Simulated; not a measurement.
# TbTl: properties of a relaxed candidate

Aim: for this structure of TbTl, compute bands, density of states and charges, tighten the relaxation, test it by its phonons and get its elastic tensor.

Program: an electronic-structure code. Level of theory: DFT PBE, scalar-relativistic, plane waves, PAW; 4f electrons in the core of a trivalent norm-conserving potential. These are calculated values, not measurements.

4 further runs of the same task are left out: 2 that didn't finish, 2 set aside as unsound or not needed. Runs told in other sessions of the task aren't counted.

### 1 The starting structure

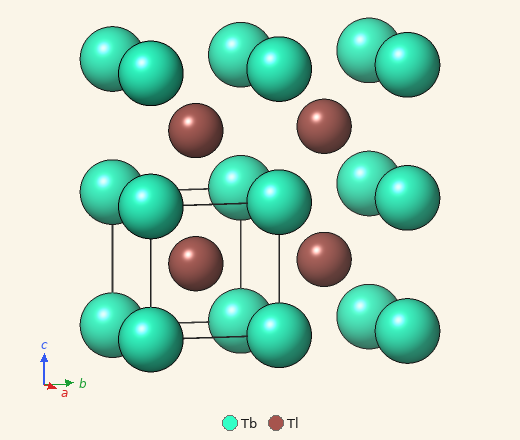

The starting structure, seen slightly off an axis (terbium teal, thallium brown). 1×2×2 cells are drawn. Atoms on the faces are drawn again on the opposite ones.

Structure file:

```xyz
2
Lattice="3.8039 0.0000 0.0000 0.0000 3.8039 0.0000 0.0000 0.0000 3.8039" Properties=species:S:1:pos:R:3 pbc="T T T"
Tb    0.0000    0.0000    0.0000
Tl    1.9019    1.9019    1.9019
```

The cell was relaxed beforehand at this level, from a database cell with other species swapped in; it needn't be the stable form of this composition. At a tolerance of 0.05 Å it has space group Pm-3m (No. 221); it has 27.52 Å³/atom, an uncorrected energy of -0.35 eV/atom over the elements.

### 2 Bands, states and charges

input.yaml

```yaml
crystal:
  lattice:
    - [3.8038606872, 0.0, 0.0]
    - [0.0, 3.8038606872, 0.0]
    - [0.0, 0.0, 3.8038606872]
  atoms:
    - { symbol: Tb, position: [0.0, 0.0, 0.0] }
    - { symbol: Tl, position: [0.5, 0.5, 0.5] }
basis:
  ecutwfc: 690
kpoints:
  mp_grid: { grid: [14, 14, 14] }
  band_path:
    path:
      - [[0.0, 0.0, 0.0], [0.0, 0.5, 0.0], [0.5, 0.5, 0.0], [0.0, 0.0, 0.0], [0.5, 0.5, 0.5], [0.0, 0.5, 0.0]]
      - [[0.5, 0.5, 0.5], [0.5, 0.5, 0.0]]
    npoints: 14
hamiltonian:
  xc: pbe
  pseudopotentials:
    kind: paw
    paw: { Tb: "pseudopotentials/pbe/nc/lanthanide_3plus/Tb.nc.paw" }
scf:
  occupations: { method: gaussian, width: 0.1 }
  n_extra_bands: 6
output:
  forces: true
  stress: true
  eigenvalues: true
  populations: true
  dos: { projected: true, de: 0.02, nscf_kmesh: { grid: [17, 17, 17] } }
  bader: true
```

On the command line:

```sh
> dft run input.yaml --threads 1 --pin off --max-ram 2560MiB --backend cpu --events-out ev --progress --plain --runs-dir out
```

Output:

```text
Error: output.bader: true with hamiltonian.pseudopotentials: <unaugmented record beside PAW files> — this reads the all-electron partial waves of every species, and a norm-conserving record has none; drop the request, or put every species on PAW files
```

Run time: 0.18 s. Hardware: 1 thread of Intel Xeon at 2.50GHz (Skylake/Cascade Lake), shared host; peak memory 0.081 GiB.

The program refused the input.

### 3 Static run: bands, density of states and charges

input.yaml: that of step 2 with these lines changed.

```diff
@@ -12,7 +12,2 @@
   mp_grid: { grid: [14, 14, 14] }
-  band_path:
-    path:
-      - [[0.0, 0.0, 0.0], [0.0, 0.5, 0.0], [0.5, 0.5, 0.0], [0.0, 0.0, 0.0], [0.5, 0.5, 0.5], [0.0, 0.5, 0.0]]
-      - [[0.5, 0.5, 0.5], [0.5, 0.5, 0.0]]
-    npoints: 14
 hamiltonian:
@@ -31,2 +26,6 @@
   dos: { projected: true, de: 0.02, nscf_kmesh: { grid: [17, 17, 17] } }
-  bader: true
+  bader: false
+  write_density: true
+  write_potential: true
+  elf: true
+  volumetric_format: npy
```

On the command line:

```sh
> dft run input.yaml --threads 1 --pin off --max-ram 2560MiB --backend cpu --events-out ev --progress --plain --runs-dir out
```

Output:

```text
Warning: RAYON_NUM_THREADS=1 ignored (pool sized by the plan → 1); use --threads N
Tb: read from a norm-conserving record beside PAW files; such a site has no one-centre terms, and under a hybrid no exact exchange with its core (scaled_semilocal), whatever hamiltonian.pseudopotentials.frozen_core_exchange says
scf.n_extra_bands = 6 over 12 filled bands (N_el = 24.0): the run solves 18 bands
Engine: dft, x86_64-unknown-linux-gnu
Pseudopotentials: kind: paw
Pseudopotential: Tb, nc, valence charge 11, recommended cutoff 680.284656 eV (normal), <dir>
Pseudopotential: Tl, paw, valence charge 13, recommended cutoff 420 eV (normal), Tl.paw
Functional definition: PBE
  parameter kappa = 0.804
  parameter beta = 0.06672455060314922
  exchange = pbe_x(kappa = kappa, mu = beta*pi^2/3)
  correlation = pbe_c(beta = beta)
Crystal: 2 atoms, lattice volume = 55.039 Å³
Basis set: ecut = 690 eV, 2301 PW (Γ), exchange–correlation on 72×72×72 points (8 copies of the dense FFT grid, shifted against one another)
Bands: 18, of which v1, the nominal top of the filled ones, is band 12 counted from 1 (11 counted from 0)
Symmetry: 48 space group operations
Space group: Pm-3m (ITA 221), of the structure as read, at distance tolerance 3.8e-5 Å
k-points: 120 of 2744
Non-local potential: Tb, projectors of the file, l = 0: 2, l = 1: 2, l = 2: 2, l = 3: 1
Non-local potential: Tl, projectors of the file, l = 0: 2, l = 1: 2, l = 2: 2, l = 3: 1
PAW form: soft (Blöchl's): semilocal exchange-correlation on the pseudo side does not see the compensation charge
PAW one-centre angular grid: Tl, 590 points (default); XC on 64 Gauss nodes
Initial density: superposition of atomic densities (chi_scale 0.1, normalization cell)
Initial wavefunctions: pseudopotential atomic-orbital guess
Functional: x = pbe(κ = 0.804, μ = 0.2195149727645171), c = pbe(β = 0.06672455060314922)
SCF iter   1: F=—  HF=-12605.423901 eV  |F-HF|=—  |Δ(HF+E_count)|=         —  Δρ=2.29e-2  dr2=3.52e-1  ethr=3.10e-3  ⟨swp⟩=6.6  Hψ=11651  notcnv=0  defer=3
preconditioner: auto → Kerker (q_TF=auto, 2.376 Å⁻¹)  [metal: Δε(μ)=0.028 eV  Ē_g=15.421 eV  σ=0.100 eV  W_gap=0.16  n_scr=18 (ndim 8)  ℏωp=23.5 eV  f_vac=0.000  D(μ)=1.54/eV (n_scr^D=6)]
SCF iter   2: F=—  HF=-12605.320768 eV  |F-HF|=—  |Δ(HF+E_count)|=   1.03e-1  Δρ=1.25e-2  dr2=9.85e-2  ethr=1.46e-3  ⟨swp⟩=2.1  Hψ=4537  notcnv=0  defer=125
SCF iter   3: F=—  HF=-12605.305674 eV  |F-HF|=—  |Δ(HF+E_count)|=   1.51e-2  Δρ=3.95e-3  dr2=8.50e-3  ethr=4.10e-4  ⟨swp⟩=3.1  Hψ=4173  notcnv=0  defer=152
SCF iter   4: F=—  HF=-12605.306208 eV  |F-HF|=—  |Δ(HF+E_count)|=   5.34e-4  Δρ=1.05e-3  dr2=4.47e-4  ethr=3.54e-5  ⟨swp⟩=2.5  Hψ=3548  notcnv=0  defer=152
SCF iter   5: F=—  HF=-12605.306099 eV  |F-HF|=—  |Δ(HF+E_count)|=   1.08e-4  Δρ=2.33e-4  dr2=3.43e-5  ethr=1.86e-6  ⟨swp⟩=3.3  Hψ=4034  notcnv=0  defer=152
SCF iter   6: F=—  HF=-12605.306098 eV  |F-HF|=—  |Δ(HF+E_count)|=   1.49e-6  Δρ=5.63e-5  dr2=1.88e-6  ethr=1.43e-7  ⟨swp⟩=2.5  Hψ=3286  notcnv=0  defer=152
SCF iter   7: F=—  HF=-12605.306098 eV  |F-HF|=—  |Δ(HF+E_count)|=   1.63e-7  Δρ=2.30e-5  dr2=2.52e-7  ethr=7.81e-9  ⟨swp⟩=2.2  Hψ=3456  notcnv=0  defer=152
SCF iter   8: F=-12605.306098 eV  HF=-12605.306098 eV  |F-HF|=1.01e-9  |Δ(HF+E_count)|=   9.87e-8  Δρ=3.22e-6  dr2=4.39e-9  ethr=4.17e-10  ⟨swp⟩=16.0  Hψ=16769  notcnv=0
SCF 1 converged in 8 iterations: F = -12605.306098 eV  dr2 = 4.39e-9
NSCF: frozen V_eff on 165 k-points
SCF converged after 8 iterations
Free energy (F): -12605.306098 eV
Harris-Foulkes:  -12605.306098 eV  (|F-HF|=1.01e-9)
Internal energy: -12605.298202 eV  (E = F + TS)
E sigma→0 (E₀):  -12605.302150 eV
Entropy (-TS):   -0.007896 eV (-3.948 meV/atom)
Fermi energy:    11.894634 eV
--- Per-component energies (eV) ---
  E_band       = -80.108385
  E_kinetic    = 615.930630
  E_local      = -1346.654900  (includes V_loc(G=0)·N_el)
  E_nonlocal   = 347.687102
  E_hartree    = 459.156549
  E_xc         = -523.950587
  E_vxc        = -339.736544  (∫ρ·V_xc dr)
  E_paw        = -10165.954219  (= ΣΔE_a)
  E_vpaw       = -275.646602  (= ΣTr[D̂ρ^β])
  E_aug_tail   = 0.000004  (compensation charges beyond the density's cutoff)
  E_ewald      = -1991.512782
  E_smearing   = -0.007896  (= −TS)
  E_closure    = -0.000000  (closes the sum)
  Σ components = -12605.306098   (vs F -12605.306098, Δ=0.00e0)
--- Forces (eV/Å), atoms counted from 1 ---
  atom   1  Tb    -0.00000000     0.00000000     0.00000000
  atom   2  Tl     0.00000000    -0.00000000     0.00000000
  max |Σ_I F_I| component: 2.52e-29 eV/Å
--- Stress (GPa, compression-positive) ---
        0.028279       0.000000      -0.000000
        0.000000       0.028279       0.000000
        0.000000       0.000000       0.028279
  P = ⅓ Tr σ = 0.0283 GPa (0.283 kbar)
--- Band table (eV; the first three rows and the last of 120) ---
  k-point 0: bands = ["-34.4856", "-11.1077", "-11.1077", "-11.1077", "0.2506", "0.2506", "0.4637", "0.4637", "0.4637", "3.0296", "11.7261", "11.7261", "15.0747", "15.0747", "15.0747", "15.5927", "15.5927", "15.5927"]
  k-point 1: bands = ["-34.4852", "-11.1195", "-11.1069", "-11.1069", "0.2526", "0.2634", "0.4615", "0.4615", "0.4648", "3.0950", "11.6691", "11.7337", "14.6106", "14.6106", "14.6340", "15.5877", "16.1082", "16.1082"]
  k-point 2: bands = ["-34.4839", "-11.1525", "-11.1048", "-11.1048", "0.2582", "0.2991", "0.4554", "0.4554", "0.4677", "3.2885", "11.3661", "11.7553", "14.0230", "14.0230", "14.1384", "15.5736", "16.8546", "16.8546"]
  k-point 119: bands = ["-34.4590", "-11.2798", "-11.2798", "-11.2798", "0.3488", "0.3488", "0.3488", "0.6758", "0.6758", "7.5621", "9.4221", "9.4221", "9.4221", "16.3705", "16.3705", "16.3705", "16.9371", "16.9371"]
--- Löwdin populations: 2 sites ---
  site symbol       q [e]
     0     Tb     10.5430
     1     Tl     13.4245
  spilling = 0.001355 (of n_electrons = 24.000000)
```

It took 50 s on 1 thread of Intel Xeon at 2.50GHz (Skylake/Cascade Lake), shared host; peak memory 0.52 GiB.

By site:

| atom | Löwdin electrons |
| --- | --- |
| Tb1 | 10.54 |
| Tl2 | 13.42 |

States per cell in windows of 1 eV, from dos.tsv and pdos.tsv (zero at the Fermi level):

| from | to | total | Tb 6s | Tb 5d | Tl 6s | Tl 6p |
| --- | --- | --- | --- | --- | --- | --- |
| -8 | -7 | 0.48 | 0.10 | 0.03 | 0.28 | 0.06 |
| -7 | -6 | 1.13 | 0.04 | 0.25 | 0.71 | 0.10 |
| -6 | -5 | 0.21 | 0.00 | 0.06 | 0.14 | 0.02 |
| -5 | -4 | 0.02 | 0.00 | 0.00 | 0.01 | 0.00 |
| -4 | -3 | 0.25 | 0.04 | 0.05 | 0.01 | 0.13 |
| -3 | -2 | 0.99 | 0.09 | 0.32 | 0.03 | 0.50 |
| -2 | -1 | 1.30 | 0.05 | 0.51 | 0.04 | 0.65 |
| -1 | 0 | 1.44 | 0.01 | 0.86 | 0.03 | 0.49 |
| 0 | 1 | 2.03 | 0.09 | 1.43 | 0.07 | 0.39 |
| 1 | 2 | 1.73 | 0.04 | 1.16 | 0.04 | 0.44 |
| 2 | 3 | 1.84 | 0.06 | 1.49 | 0.03 | 0.17 |

The solved bands begin to run out at 3.7 eV, so nothing above is shown.

Below -8 eV lie 18 or so more states.

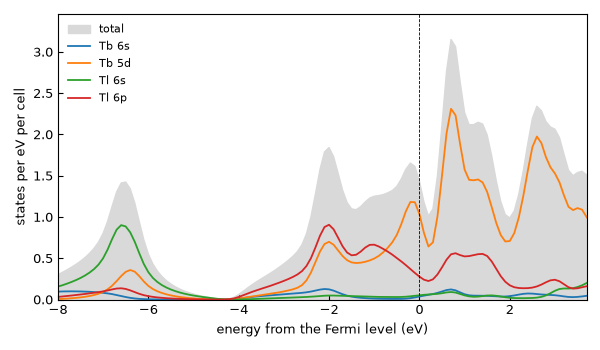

Total and projected density of states, smoothed over about 0.40 eV.

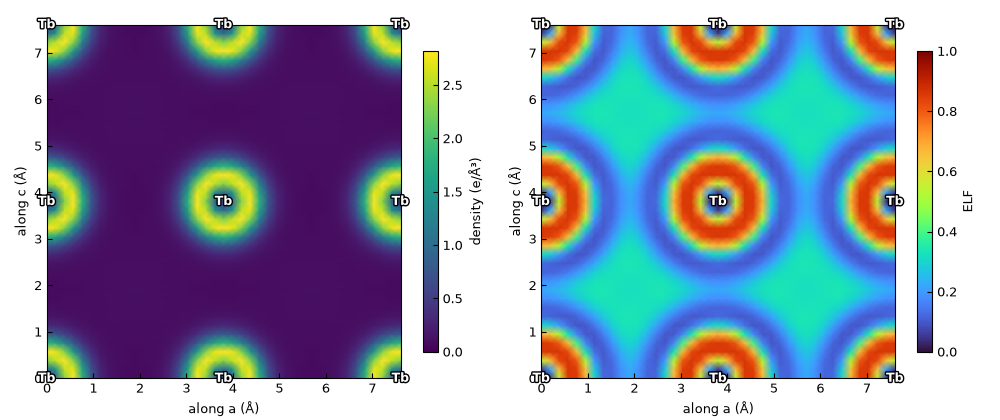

Density (left) and ELF (right) in a lattice plane of the grid's cell (edges 3.80 and 3.80 Å, at 0.000 of the third edge), which holds Tb. Only atoms in the plane are labelled. Both are smooth fields of the valence electrons: close to the nuclei they are not physical.

### 4 Tight relaxation for the response runs, on the response runs' mesh and smearing

input.yaml: that of step 3 with these lines changed.

```diff
@@ -18,4 +18,3 @@
 scf:
-  occupations: { method: gaussian, width: 0.1 }
-  n_extra_bands: 6
+  occupations: { method: fermi_dirac, width: 0.15 }
 output:
@@ -24,8 +23,6 @@
   eigenvalues: true
-  populations: true
-  dos: { projected: true, de: 0.02, nscf_kmesh: { grid: [17, 17, 17] } }
-  bader: false
-  write_density: true
-  write_potential: true
-  elf: true
-  volumetric_format: npy
+relax:
+  adjacent_minimum: "off"
+  f_tol: 0.001
+  max_steps: 60
+  cell: { stress_tol: 0.01 }
```

On the command line:

```sh
> dft run input.yaml --threads 1 --pin off --max-ram 2560MiB --backend cpu --events-out ev --progress --plain --runs-dir out
```

Output, cut to the lines that bear on the results:

```text
Warning: RAYON_NUM_THREADS=1 ignored (pool sized by the plan → 1); use --threads N
Tb: read from a norm-conserving record beside PAW files; such a site has no one-centre terms, and under a hybrid no exact exchange with its core (scaled_semilocal), whatever hamiltonian.pseudopotentials.frozen_core_exchange says
[...]
[... 4 set-up lines as earlier in the session ...]
[...]
Crystal: 2 atoms, lattice volume = 55.039 Å³
Basis set: ecut = 690 eV, 2301 PW (Γ), exchange–correlation on 72×72×72 points (8 copies of the dense FFT grid, shifted against one another)
Bands: 16, of which v1, the nominal top of the filled ones, is band 12 counted from 1 (11 counted from 0)
[... 1 set-up line as earlier in the session ...]
[...]
--- Stress (GPa, compression-positive) ---
       -0.000199       0.000000      -0.000000
        0.000000      -0.000199       0.000000
        0.000000       0.000000      -0.000199
  P = ⅓ Tr σ = -0.0002 GPa (-0.002 kbar)
--- Band table (eV; the first three rows and the last of 120) ---
  k-point 0: bands = ["-34.5850", "-11.2061", "-11.2061", "-11.2061", "0.1884", "0.1884", "0.3984", "0.3984", "0.3984", "2.9794", "11.6489", "11.6489", "14.9800", "14.9800", "14.9800", "15.4884"]
[...]
--- Relaxed structure (3 steps of the walk, 3 accepted, 1 SCFs on fresh bases) ---
  F+E_penalty+E_count = -12605.35724969 eV   max|allowed force component| = 6.360e-30 eV/Å   (the final SCF, on the basis selected at the relaxed cell)
  cell:  # Å, volume = 55.3460 Å³
    - [3.8109095424201493, 1.1555579666323415e-33, -6.419766481290785e-35]
    - [1.0913603018194335e-33, 3.8109095424201493, 4.81482486096809e-35]
    - [-6.419766481290785e-35, 4.81482486096809e-35, 3.8109095424201493]
  atoms:
    - { symbol: Tb, position: [7.251825544220236e-37, 7.674760041818552e-48, 1.318513735370331e-37] }
    - { symbol: Tl, position: [0.5, 0.5, 0.5] }
```

Wall time 90 s (1 thread of Intel Xeon at 2.50GHz (Skylake/Cascade Lake), shared host); peak memory 0.51 GiB.

The steps of the relaxation:

| step | E - E(step 1) (eV/cell) | largest force component (eV/Å) | pressure (GPa) | volume (Å³) |
| --- | --- | --- | --- | --- |
| 1 | 0.0000 | 0.0000 | 0.31 | 55.04 |
| 2 | -0.0003 | 0.0000 | -0.09 | 55.44 |
| 3 | -0.0003 | 0.0000 | 0.00 | 55.35 |
| 4 | -0.0003 | 0.0000 | 0.00 | 55.35 |

Step 1 is the start. Step 4 repeats the geometry before it on a plane-wave basis chosen anew for that cell, so its energy need not be comparable with the rows above.

|  | before | after | change |
| --- | --- | --- | --- |
| a (Å) | 3.804 | 3.811 | +0.2 % |
| b (Å) | 3.804 | 3.811 | +0.2 % |
| c (Å) | 3.804 | 3.811 | +0.2 % |
| volume (Å³/atom) | 27.52 | 27.67 | +0.6 % |
| shortest distance (Å) | 3.294 | 3.300 | +0.2 % |
| space group (0.01 Å) | Pm-3m | Pm-3m | same |

The run keeps the 48 symmetry operations of the start, so it could not have lowered the symmetry.

### 5 Phonons at the zone centre

input.yaml

```yaml
crystal:
  lattice:
    - [3.8109095424, 0.0, 0.0]
    - [0.0, 3.8109095424, 0.0]
    - [0.0, 0.0, 3.8109095424]
  atoms:
    - { symbol: Tb, position: [0.0, 0.0, 0.0] }
    - { symbol: Tl, position: [0.5, 0.5, 0.5] }
basis:
  ecutwfc: 690
kpoints:
  mp_grid: { grid: [14, 14, 14] }
hamiltonian:
  xc: pbe
  pseudopotentials:
    kind: paw
    paw: { Tb: "pseudopotentials/pbe/nc/lanthanide_3plus/Tb.nc.paw" }
scf:
  occupations: { method: fermi_dirac, width: 0.15 }
output:
  eigenvalues: true
phonons:
  method: dfpt
  eigenvectors: true
```

On the command line:

```sh
> dft run input.yaml --threads 1 --pin off --max-ram 2560MiB --backend cpu --events-out ev --progress --plain --runs-dir out
```

Output, cut to the lines that bear on the results:

```text
Warning: RAYON_NUM_THREADS=1 ignored (pool sized by the plan → 1); use --threads N
Tb: read from a norm-conserving record beside PAW files; such a site has no one-centre terms, and under a hybrid no exact exchange with its core (scaled_semilocal), whatever hamiltonian.pseudopotentials.frozen_core_exchange says
[...]
[... 4 set-up lines as earlier in the session ...]
[...]
Crystal: 2 atoms, lattice volume = 55.346 Å³
Basis set: ecut = 690 eV, 2301 PW (Γ), exchange–correlation on 72×72×72 points (8 copies of the dense FFT grid, shifted against one another)
Bands: 16, of which v1, the nominal top of the filled ones, is band 12 counted from 1 (11 counted from 0)
[... 1 set-up line as earlier in the session ...]
[...]
SCF converged after 10 iterations
Free energy (F): -12605.357250 eV
[...]
E sigma→0 (E₀):  -12605.301700 eV
Entropy (-TS):   -0.111100 eV (-55.550 meV/atom)
Fermi energy:    11.837343 eV
[...]
--- Band table (eV; the first three rows and the last of 288) ---
  k-point 0: bands = ["-34.5850", "-11.2061", "-11.2061", "-11.2061", "0.1884", "0.1884", "0.3984", "0.3984", "0.3984", "2.9794", "11.6489", "11.6489", "14.9800", "14.9800", "14.9800", "15.4884"]
[...]
--- Phonons (Γ-DFPT): 2 representative perturbations + reference, on 288 of 2744 k-points (Σ response iterations 6) ---
  k mesh reduced under 8 symmetry operations, with k and −k counted as one. Each operation leaves every solved perturbation unchanged. A smaller set is not used because it would not reduce the number of displacements times k-points to solve
  ASR residual: 3.959e-4 → 0.000e0 eV/Å²; symmetrization residual: 2.567e-5 eV/Å²
  ASR residual per site (eV/Å²): 3.96e-4 3.09e-6
  Γ frequencies (cm⁻¹): 0.00 0.00 0.00 81.45 81.45 81.45
  non-analytic LO–TO correction: not included (Born effective charges unavailable; polar crystals: no LO–TO splitting at Γ)
```

It took 4 min on 1 thread of Intel Xeon at 2.50GHz (Skylake/Cascade Lake), shared host; peak memory 1.6 GiB.

Optical levels at the zone centre, without the three acoustic modes (i: imaginary):

| cm⁻¹ | meV | modes |
| --- | --- | --- |
| 81 | 10.1 | 3 |

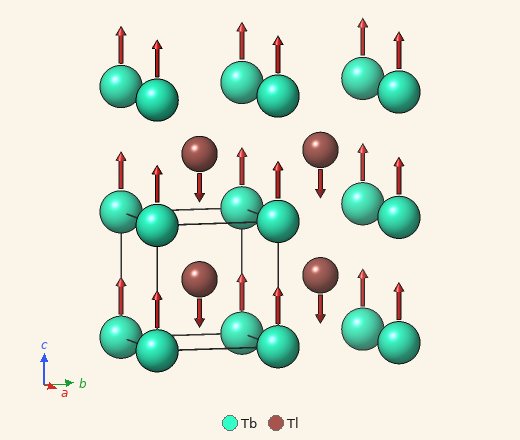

Displacements in the lowest optical mode (81 cm⁻¹), as red arrows in proportion to each atom's move. It is one member of a degenerate level, so its direction within the level is arbitrary.

(Continued in part 2 of 2.)
